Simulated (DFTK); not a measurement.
GaP

The calculation's input:

```
using DFTK
using PseudoPotentialData
using Unitful, UnitfulAtomic
using LinearAlgebra, Printf
include("save.jl")
disable_threading()

# lattice vectors are the columns
lattice = austrip(1u"Å") * [  3.8417188846  -1.9208594423            0.0;
                      0.0   3.3270261483            0.0;
                      0.0            0.0     6.33293273]
symbols   = [:Ga, :Ga, :P, :P]
positions = [[0.3333333333, 0.6666666667, 0.00005449],
             [0.6666666667, 0.3333333333, 0.50005449],
             [0.3333333333, 0.6666666667, 0.37394551],
             [0.6666666667, 0.3333333333, 0.87394551]]
pseudopotentials = PseudoFamily("dojo.nc.sr.pbesol.v0_4_1.standard.upf")
elements = Dict(s => ElementPsp(s, pseudopotentials) for s in unique(symbols))
atoms    = [elements[s] for s in symbols]

build_model(lattice, positions; symmetries=true) =
    model_DFT(lattice, atoms, positions;
              functionals=PBEsol(),
              temperature=austrip(0.05u"eV"),
              smearing=Smearing.FermiDirac(),
              symmetries)
Ecut  = 40.0  # hartree
kgrid = [8, 8, 4]
tol   = 1e-6
to_GPa = ustrip(uconvert(u"GPa", 1u"hartree/bohr^3"))

model = build_model(lattice, positions)
basis = PlaneWaveBasis(model; Ecut, kgrid)
display(basis)
scfres = self_consistent_field(basis;
                               tol,
                               nbandsalg=AdaptiveBands(model; n_bands_converge=23))
display(scfres.energies)
@printf "Fermi level: %.6f eV\n" ustrip(auconvert(u"eV", something(scfres.εF, NaN)))
forces = compute_forces_cart(scfres)
println("Forces (eV/Å)")
for (s, f) in zip(symbols, forces)
    @printf "%-3s %12.6f %12.6f %12.6f\n" s ustrip.(auconvert.(u"eV/Å", f))...
end
stress = compute_stresses_cart(scfres)
println("Stress (GPa)")
display(round.(stress * to_GPa; digits=4))
println("Levels at the first k-point (eV): ", round.(ustrip.(auconvert.(u"eV", scfres.eigenvalues[1][1:scfres.n_bands_converge])); digits=4))
save_scf!(scfres; forces, stress)
```

Launched as:

```sh
julia --threads=1 run.jl
```

Below, planes, directions and counts refer to the conventional cell (a = 3.84 Å, b = 3.84 Å, c = 6.33 Å, α = 90.00°, β = 90.00°, γ = 120.00°).

Space group P6₃mc; a structure from a database of computed crystals, not necessarily the ambient phase.

Computed with DFTK, Kohn-Sham DFT of a periodic cell, PBEsol, dojo.nc.sr.PBEsol.v0_4_1.standard.upf.

**Predict the valence pseudo-density between the atoms.**

Ga–P (2.37 Å): ρ at the midpoint is about 0.52 e/Å³.

**Metal or insulator at this level of theory?**

It is gapped, with a Kohn–Sham gap of 1.3 eV on the k-point mesh, an upper bound to the gap of this method.

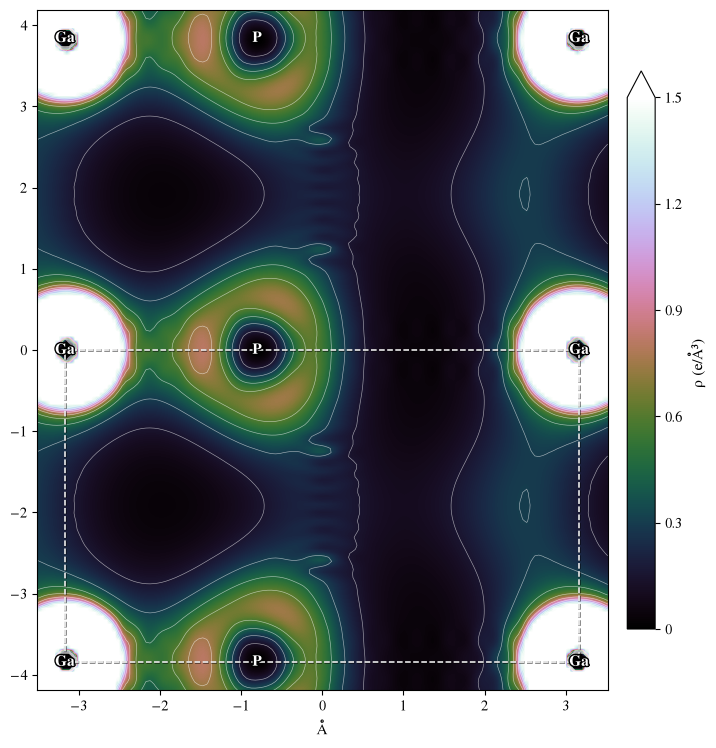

Computed valence pseudo-density on the (11̄0) plane of the conventional cell. 

The density is the valence pseudo-density of a pseudopotential calculation; it isn't the true density close to the nuclei.

Time and hardware: the PBEsol single point behind this (4 atoms in its input) took 3.7 min of wall time on one thread of AMD EPYC 9R45 (Zen 5). The host was shared with other jobs, which can slow a run.
